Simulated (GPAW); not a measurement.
Consider Ag3SI (Pm-3m).

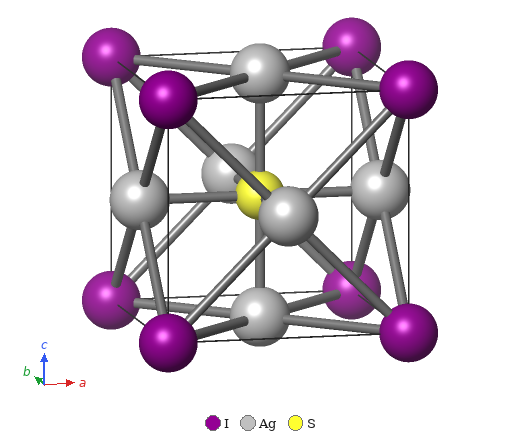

The structure (iodine purple, silver light grey, sulfur yellow). Some periodic images of atoms are drawn too.

```xyz
5
Lattice="4.8900 0.0000 0.0000 0.0000 4.8900 0.0000 0.0000 0.0000 4.8900" Properties=species:S:1:pos:R:3 pbc="T T T"
I     0.0000    0.0000    0.0000
Ag    2.4450    0.0000    2.4450
Ag    0.0000    2.4450    2.4450
Ag    2.4450    2.4450    0.0000
S     2.4450    2.4450    2.4450
```

Absorber: atom 1, with 12 Ag at 3.46 Å (cuboctahedral, site symmetry m-3m). Method: GPAW, LDA, full core hole (charged cell), 10-atom cell with 6.9 Å between holes, 4×4×4 k points, dipole transitions, Gaussian full width 10.6 eV.

Where do the maxima of the I K edge fall?

Main maxima up to 27 eV above the zero (height): 20.0 eV (1.35). A K edge sees empty p states on the absorber. 

The I K spectrum (energy from the lowest empty level; intensity scaled to a mean of 1 over the first 20 eV):

```
E (eV)  intensity
  -2.0       0.32
  -0.5       0.46
   1.0       0.61
   2.5       0.74
   4.0       0.84
   5.5       0.90
   7.0       0.92
   8.5       0.93
  10.0       0.95
  11.5       1.00
  13.0       1.08
  14.5       1.16
  16.0       1.24
  17.5       1.30
  19.0       1.34
  20.5       1.34
  22.0       1.32
  23.5       1.28
  25.0       1.23
  26.5       1.19
  28.0       1.15
  29.5       1.12
  31.0       1.10
```

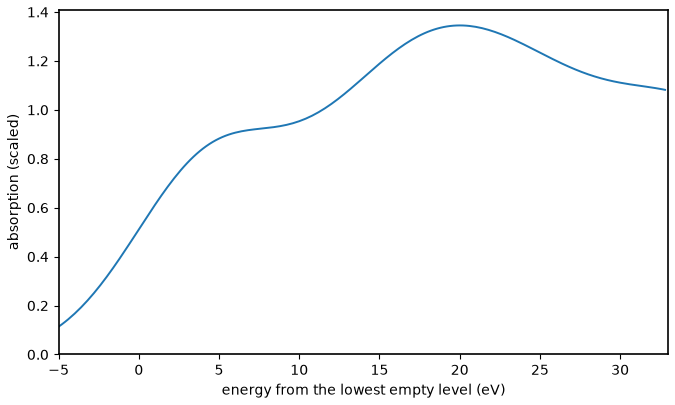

The I K edge.

The script folds with a Gaussian, whereas the core hole's own line is a Lorentzian, so the onset is too steep and the first peak too high. Lifetime broadening is put in by hand, and intensities beyond about 20 eV depend on it and on the partial waves. The structure is a published determination, not relaxed.

Wall times of the underlying runs (GPAW, LDA, Ag3SI, cutoff 430 eV), all on 4 MPI ranks of Arm Neoverse V2, shared host:

| run | atoms | k-mesh | spectrum's k-mesh | empty bands | core hole | wall time |
| --- | --- | --- | --- | --- | --- | --- |
| SCF | 5 | 5×5×5 | – | – | – | 7 s |
| core-level spectrum | 10 | 4×4×4 | 4×4×4 | 142 | FCH | 85 s |

[Banner, clock and machine lines of the logs are left out without a mark of their own.]

[Logs are printed without paths, hosts, clocks, repeated set-up lines and the standing remarks that a program may print on its own settings, such as how far it seeks lower states.]

[Hosts, paths, dates, database ids (printed as entryN), source tags and the programs' standing remarks are cut or masked in the printed files.]

[Lists of maxima count a maximum above −3 eV only where it reaches 4 % of the highest in the window and stands out from its surroundings by 2 % of it (1.5 % where it reaches 55 %); shoulders and weaker maxima are passed over, and of the rest the first, up to two pre-edge ones and the few strongest are named.]
